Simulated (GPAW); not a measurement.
# Optical response of Be2C, part 2 of 2

Aim: the dielectric function of Be2C, and the optical constants that follow from it. The cell comes from an older database entry, whose edges can differ from later determinations, mostly by under a per cent.

GPAW 26.7.0; DFT, PBE, plane-wave PAW (GPAW data sets), scalar-relativistic, RPA, optical limit.

So far. Step 2 (Ground state): There is a gap, 1.30 eV on this mesh (points off the mesh can give less), so no carriers' term is needed.

The database entry behind the starting cell differs from later determinations by our own check (0.1 to 0.3 % short, probably kX units), so it need not match the best structure at ambient conditions.

### Step 4. Dielectric function, RPA (continued)

The Im ε, E ∥ x has structure finer than the step of the table below, so its rows give means over 1 eV, whole bins alone (the curve runs from 0 to 14.0 eV). Peaks (eV: height): 7.4: 22.2.

Values under the direct gap are tails of Lorentzian lines. Table of Im ε, E ∥ x by photon energy; means over each step:

```
photon energy (eV)  Im ε, E ∥ x
                 1       0.0315
                 2       0.0734
                 3        0.154
                 4        0.761
                 5         2.51
                 6         5.28
                 7         15.9
                 8         15.6
                 9         9.24
                10         5.71
                11         4.56
                12         3.08
                13         2.21
```

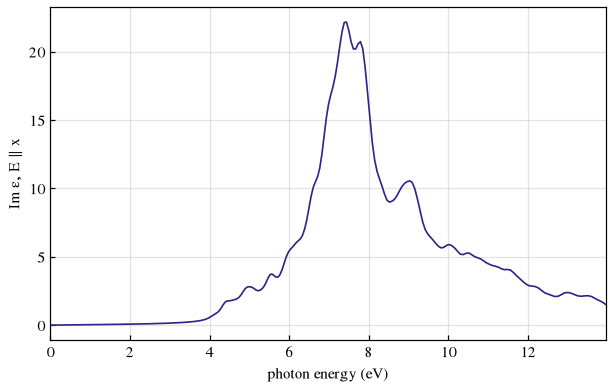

Im ε, E ∥ x, plotted against photon energy.

Re ε, E ∥ x against photon energy:

```
photon energy (eV)  Re ε, E ∥ x
                 0         6.65
                 1         6.75
                 2         7.08
                 3         7.78
                 4         9.41
                 5         10.3
                 6         13.0
                 7         13.9
                 8        -6.12
                 9        -2.95
                10        -3.09
                11        -3.12
                12        -3.08
                13        -2.14
```

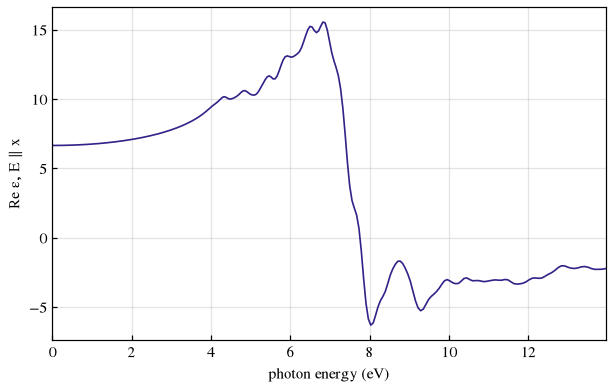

Re ε, E ∥ x against photon energy.

The reflectivity at normal incidence, E ∥ x has structure finer than the step of the table below, so its rows give means over 1 eV, whole bins alone (the curve runs from 0 to 14.0 eV). Peaks (eV: height): 8.0: 58.9, 9.3: 56.4, 12.4: 55.9.

Reflectivity at normal incidence, E ∥ x against photon energy; means over each step:

```
photon energy (eV)  reflectivity at normal incidence, E ∥ x (%)
                 1                                         19.7
                 2                                         20.6
                 3                                         22.4
                 4                                         25.9
                 5                                         28.9
                 6                                         34.3
                 7                                         45.4
                 8                                         54.7
                 9                                         50.7
                10                                         49.9
                11                                         49.6
                12                                         54.3
                13                                         50.6
```

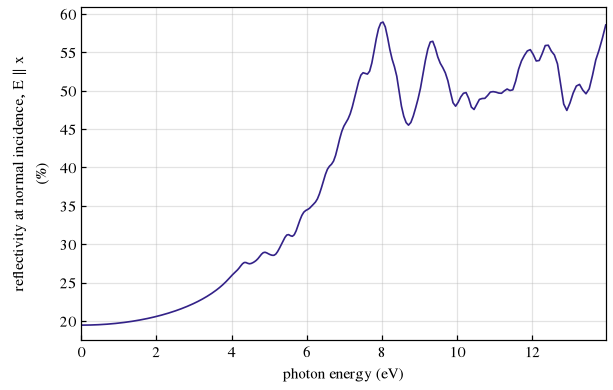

Reflectivity at normal incidence, E ∥ x against photon energy.

Values under the direct gap are tails of Lorentzian lines. Loss function −Im 1/ε at q → 0, E ∥ x against energy loss; read off at these points:

```
energy loss (eV)  loss function −Im 1/ε at q → 0, E ∥ x
             0.0                                      0
             1.0                                 6.8e-4
             2.0                                0.00144
             3.0                                0.00244
             4.0                                0.00638
             5.0                                 0.0245
             6.0                                 0.0272
             7.0                                 0.0354
             8.0                                 0.0548
             8.6                                  0.104
             9.0                                 0.0880
            10.0                                  0.133
            11.0                                  0.150
            12.0                                  0.162
            12.8                                  0.239
            13.0                                  0.232
```

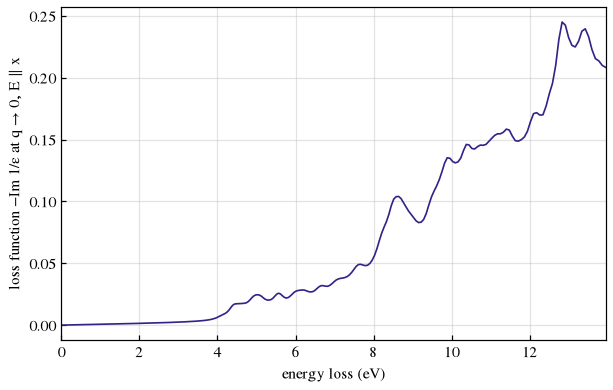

Loss function −Im 1/ε at q → 0, E ∥ x against energy loss.

The Im ε, E ∥ x has structure finer than the step of the table below, so its rows give means over 1 eV, whole bins alone (the curve runs from 0 to 14.0 eV). Peaks (eV: height): without local fields 7.4: 25.2; with local fields 7.4: 22.2.

Values under the direct gap are tails of Lorentzian lines. The Im ε, E ∥ x by photon energy; means over each step:

```
photon energy (eV)  without local fields  with local fields
                 1                0.0355             0.0315
                 2                0.0830             0.0734
                 3                 0.176              0.154
                 4                 0.887              0.761
                 5                  2.96               2.51
                 6                  6.31               5.28
                 7                  19.2               15.9
                 8                  15.8               15.6
                 9                  9.06               9.24
                10                  5.53               5.71
                11                  4.35               4.56
                12                  2.90               3.08
                13                  2.07               2.21
```

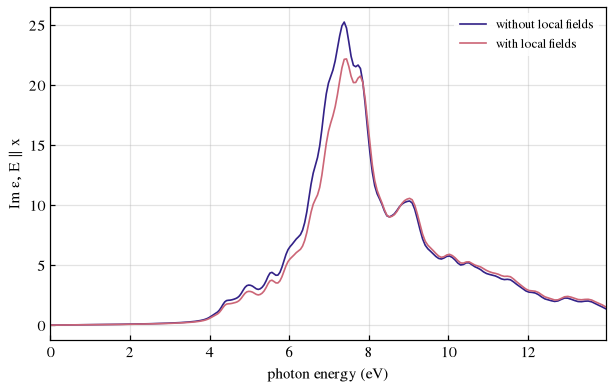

Im ε, E ∥ x against photon energy.

Optical constants at common wavelengths, from n + ik = √ε:

```
wavelength (nm)     n      k  R (%)     1/α
           1550  2.59  0.005   19.6   26 µm
           1064  2.60  0.007   19.8   12 µm
            633  2.66  0.013   20.5  3.8 µm
            532  2.69  0.017   21.0  2.5 µm
            405  2.80  0.028   22.4  1.2 µm
            365  2.87  0.036   23.4  797 nm
            308  3.08  0.099   26.0  247 nm
```

Below the direct gap, k and the depth come from the tails of the Lorentzian lines, not from transitions.

Rows near the edge hang on the gap, which this functional as a rule makes too small, and phonon-assisted absorption is left out.

### Step 5. Results

| Item | Value |
| --- | --- |
| electronic dielectric constant ε∞, mean over x, y and z (by symmetry where fewer were run) (RPA) | 6.65 |
| main peak of Im epsilon, first axis | 7.41 eV |

In words: At this level (PBE, RPA) Be2C has ε∞ = 6.65 and n = 2.59 at 1550 nm, and Im ε peaks at 7.4 eV. On the mesh the gap is 1.20 eV and the least direct gap 4.11 eV, so on this mesh the band edges lie at different points. Local fields change the static value along x from 7.09 to 6.65 (-6 %). Distinct maxima of Im ε, read by a parabola through the highest points, lie at 7.41 eV (22) and 9.01 eV (11). Excitons and phonon-assisted transitions are missing; PBE gaps are as a rule too small, which pulls the onset down and ε∞ up. The sum runs over mesh points, so small or evenly spaced maxima can still be ripples of the mesh.

What the underlying runs cost (GPAW, PBE, Be2C, 3 atoms, cutoff 500 eV), all on 1 thread of Arm Neoverse V2, shared host:

| run | k-mesh | local-field cutoff | wall time |
| --- | --- | --- | --- |
| SCF | 9×9×9 | – | 3.4 s |
| states at fixed density | 17×17×17 | – | 27 s |
| dielectric function | 17×17×17 | 50 eV | 4.3 s |

Each time is that of one step. Some steps read the files of earlier runs, which need not all be listed here.

[Machine, clock and banner lines and Python warnings are left out of the logs.]

[Logs are printed without paths, hosts, clocks, repeated set-up lines and the standing remarks that a program may print on its own settings, such as how far it seeks lower states.]

[Hosts, paths, dates, database ids (printed as entryN), source tags and the programs' standing remarks are cut or masked in the printed files.]
